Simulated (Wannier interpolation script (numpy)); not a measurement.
# Re: spin Hall effect against filling

Rhenium (Re) in the hexagonal space group P6₃/mmc; a = 2.761 Å and c = 4.458 Å. Bands with spin–orbit coupling from PBE in Quantum ESPRESSO were turned into Wannier functions on 6 × 6 × 3 k-points and interpolated to 78 × 78 × 39 for the sum, with Fermi occupations at 100 K. In σ^z_xy the upper letter is the direction of the spin, the lower ones those of current and field. The unit, (ħ/e) S/cm, gives half the numbers of ħ/2e. Here x lies along a and z along c.

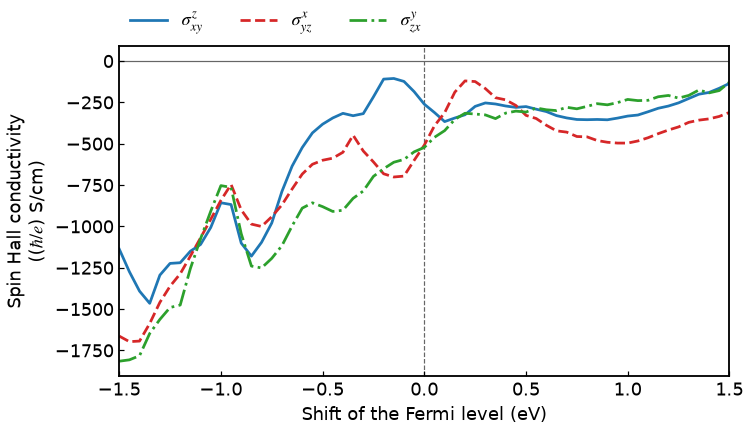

The component σ^z_xy of the neutral crystal, at zero shift, is −262 (ħ/e) S/cm. A shift by up to 0.1 eV either way takes it anywhere between −367 and −124 (ħ/e) S/cm. σ^z_xy keeps its sign over the range shown. σ^z_xy lies farthest from zero at −1.35 eV, with −1470 (ħ/e) S/cm. Other potentials or Wannier functions can move such values by a tenth or more. Small kinks in the curve can come from the finite mesh. The other components shown are σ^x_yz = −509 and σ^y_zx = −523 (ħ/e) S/cm at the Fermi level, so the response depends on how spin and current lie to the crystal axes. Across the transition series the intrinsic value tends to be negative up to about half filling of the d shell and positive beyond. Re, with 7 valence electrons, lies close to the change of sign. The horizontal axis shifts the Fermi level through fixed bands, a rough stand-in for doping or alloying. This is the intrinsic part alone; skew scattering and side jump are left out.

Unless a measurement is named, the values are calculated.

Wall times in the study that this comes from, which may hold more runs than are used here (PBE, spin-orbit, Re, 2 atoms, cutoff 993.2 eV), on shared hosts:

| program | run | k-mesh | hardware | wall time |
| --- | --- | --- | --- | --- |
| Quantum ESPRESSO's pw.x | SCF | 6×6×4 | 2 MPI ranks of Arm Neoverse V1 | 43 s |
| Quantum ESPRESSO's pw.x | states at fixed density | 6×6×3 | 2 MPI ranks of Arm Neoverse V1 | 5.7 min |
| Wannier interpolation script | sums over meshes up to 78×78×39 | 6×6×3 | 2 threads of Arm Neoverse V1 | 55 s |

Each time is that of one step. Some steps read the files of earlier runs, which need not all be listed here.
